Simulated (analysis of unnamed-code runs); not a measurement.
# V_F in LiF by PBEsol and PBE0

An F vacancy (V_F) in LiF (Fm3̄m), in a supercell of 64 atoms, run with PBEsol and with PBE0 in CP2K. Chemical potentials are those of the pure elements in each functional. For F this is the F-rich limit, where the defect costs the most; other conditions shift all charge states alike. Each panel has its own valence edge at zero. The table lists the levels that lie inside the gap in both.

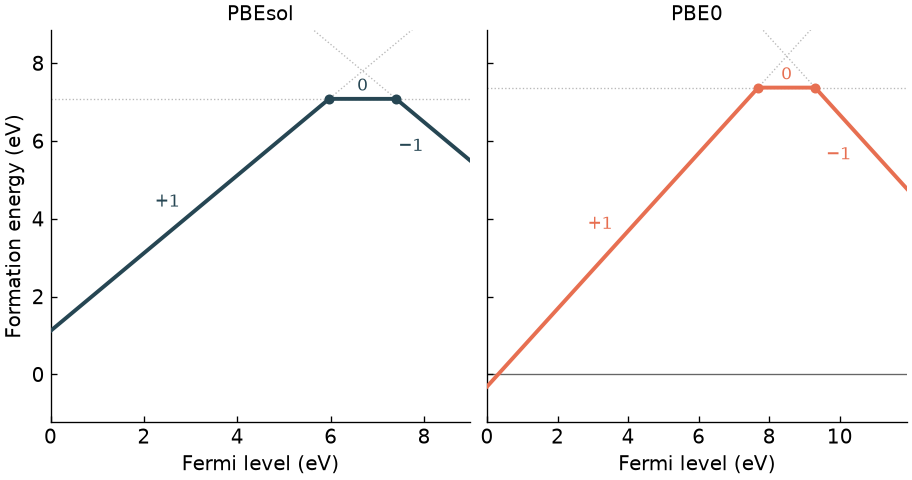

```
level above the valence edge (eV)  PBEsol   PBE0
                          ε(+1/0)    5.97   7.69
                          ε(0/−1)    7.40   9.30
                              gap    8.99  11.90
```

The gap opens from 8.99 eV in PBEsol to 11.90 eV in PBE0. Through the gap the lowest state goes +1 → 0 → −1 in both. Of the levels inside both gaps, counted from each one's valence edge, ε(0/−1) moves the most, up by 1.90 eV. Under these conditions the neutral defect costs 7.08 eV in PBEsol and 7.37 eV in PBE0. Charge states from +1 to −1 were run. Where a line runs below zero the crystal would take up the defect until the Fermi level has moved. Dotted lines continue the other charge states.

Unless a measurement is named, the values are calculated.

Wall times in the study that this comes from, which may hold more runs than are used here, on shared hosts:

| program | run | level | formula | atoms | charge | k-mesh | cutoff | hardware | runs | wall time |
| --- | --- | --- | --- | --- | --- | --- | --- | --- | --- | --- |
| unnamed code | SCF | PBEsol | LiF | 64 | 0 | 1×1×1 | 420 eV | 1 thread of Arm Neoverse V2 | 2 | 8.8 to 12 s each |
| unnamed code | SCF | PBEsol | LiF | 64 | 0 | 2×2×2 | 420 eV | 1 thread of Arm Neoverse V2 | 2 | 59 to 67 s each |
| unnamed code | relaxation of atoms | PBEsol | LiF | 64 | 0 | 1×1×1 | 420 eV | 4 threads of Arm Neoverse V2 | 1 | 3.3 s |
| unnamed code | relaxation of atoms | PBEsol | Li32F31 | 63 | -1 | 1×1×1 | 420 eV | 1 thread of Arm Neoverse V2 | 1 | 21 s |
| unnamed code | relaxation of atoms | PBEsol, spin-polarised | Li32F31 | 63 | 0 | 1×1×1 | 420 eV | 1 thread of Arm Neoverse V2 | 1 | 25 s |
| unnamed code | relaxation of atoms | PBEsol | Li32F31 | 63 | +1 | 1×1×1 | 420 eV | 1 thread of Arm Neoverse V2 | 1 | 24 s |
